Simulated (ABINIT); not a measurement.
# Bands of KI along high-symmetry lines

KI, cubic, space group Pm3̄m (No. 221); a = 4.291 Å. The bands below were computed with LDA in ABINIT (a plane-wave cutoff of 871 eV). Dots are the computed points. Zero is the top of the valence band.

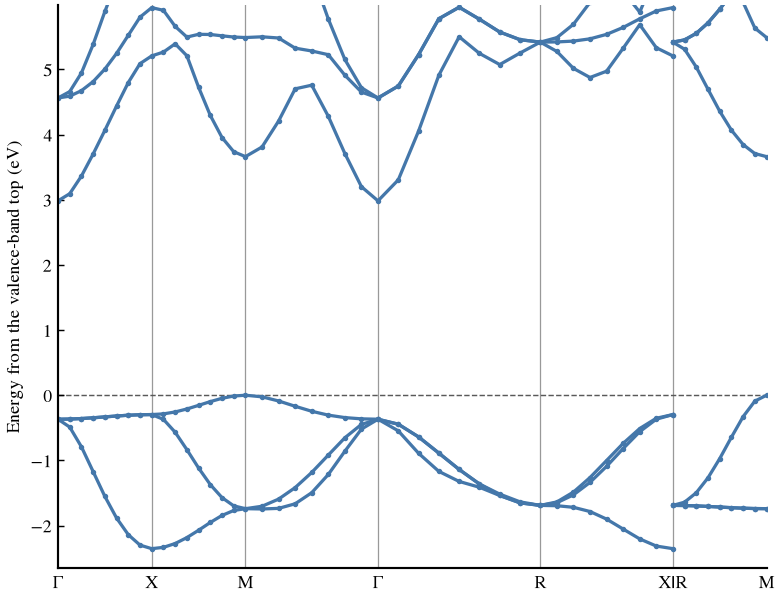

On the lines shown, the highest filled state is at M, the lowest empty one at Γ. The gap between them is 2.98 eV and indirect; the smallest vertical gap is 3.35 eV, at Γ. The uppermost set of filled bands, three in number, spans 2.4 eV on these lines. LDA as a rule gives too small a gap, so the measured one is probably larger. No spin–orbit coupling is included, which for I changes the bands noticeably. This is not the usual form of KI, which has the space group Fm3̄m.

| point | highest filled (eV) | lowest empty (eV) | difference (eV) |
| --- | --- | --- | --- |
| Γ | −0.37 | 2.98 | 3.35 |
| X | −0.30 | 5.21 | 5.51 |
| M | 0.00 | 3.66 | 3.66 |
| R | −1.69 | 5.42 | 7.11 |

Measured cost of this study's runs, whether or not they are used above (ABINIT, LDA, KI, 2 atoms, cutoff 32 Ha), all on 4 MPI ranks of Arm Neoverse N1, shared host:

| run | k-mesh | wall time |
| --- | --- | --- |
| SCF | 6×6×6 | 19 s |
| bands | – | 38 s |

Each time is that of one step. Some steps read the files of earlier runs, which need not all be listed here.
